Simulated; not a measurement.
# H_i in Ga₂S₃: formation energy and charge states

An H interstitial, placed behind an S atom, on its antibonding side (H_i) in Ga₂S₃ (Cc), in a supercell of 80 atoms. The total energies were computed with PBEsol. Formation energies are given with chemical potentials of the pure elements. The solid line is the lowest formation energy, dotted lines continue each charge state, and the slope is the charge.

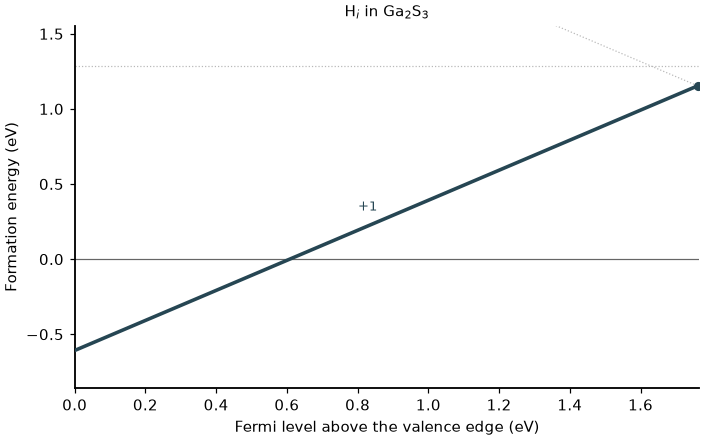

## Exercises

1. Which charge state is the lowest with the Fermi level 0.4 eV above the valence edge, and what does the defect cost there?
2. Where is the level ε(+1/−1)?

## Answers

1. +1, at −0.21 eV.
2. 1.76 eV above the valence edge, which is 0.00 eV below the conduction edge.

Levels within about 0.2 eV of a band edge can't be told from shallow ones in a cell of 80 atoms. Where a line runs below zero the crystal would take up the defect until the Fermi level has moved. Charge states from +1 to −1 were run. Only this site was run; in some charge states another one may be lower. Charged states carry corrections for the periodic images and the potential's zero, of up to 0.18 eV. PBEsol gives a gap of 1.77 eV, probably less than the measured one, and it can misplace deep levels by several tenths of an eV. The chemical potential of H is that of the pure element; where a compound with the host's elements holds it more firmly, the true limit is lower, which raises all these energies alike and leaves the levels alone.

Measured cost of this study's runs, whether or not they are used above, all on 4 threads of Arm Neoverse V2, shared host:

| run | level | formula | atoms | charge | k-mesh | cutoff | runs | wall time |
| --- | --- | --- | --- | --- | --- | --- | --- | --- |
| relaxation of atoms | PBEsol | Ga32HS48 | 81 | -1 | 1×1×1 | 420 eV | 1 | 5.7 min |
| relaxation of atoms | PBEsol, spin-polarised | Ga32HS48 | 81 | 0 | 1×1×1 | 420 eV | 1 | 25 min |
| relaxation of atoms | PBEsol | Ga32HS48 | 81 | +1 | 1×1×1 | 420 eV | 1 | 7.2 min |
| relaxation of atoms and bands | PBEsol | Ga2S3 | 10 | 0 | 2×2×2 | 420 eV | 1 | 46 s |
| SCF, from a saved state | PBEsol | Ga32HS48 | 81 | -1 | 2×2×2 | 420 eV | 1 | 5.9 min |
| SCF, from a saved state | PBEsol, spin-polarised | Ga32HS48 | 81 | 0 | 2×2×2 | 420 eV | 2 | 8.5 to 10 min each |
| SCF and fields at the nuclei, from a saved state | PBEsol, spin-polarised | Ga32HS48 | 81 | 0 | 2×2×2 | 420 eV | 1 | 7.7 min |
| SCF, from a saved state | PBEsol | Ga32HS48 | 81 | +1 | 2×2×2 | 420 eV | 1 | 5.6 min |
| SCF and bands | PBEsol | Ga2S3 | 10 | 0 | 4×4×4 | 420 eV | 1 | 52 s |
| place-levels (post-processing) | PBEsol | Ga32HS48 | 81 | 0 | – | – | 1 | 0.25 s |

Each time is that of one step. Some steps read the files of earlier runs, which need not all be listed here.
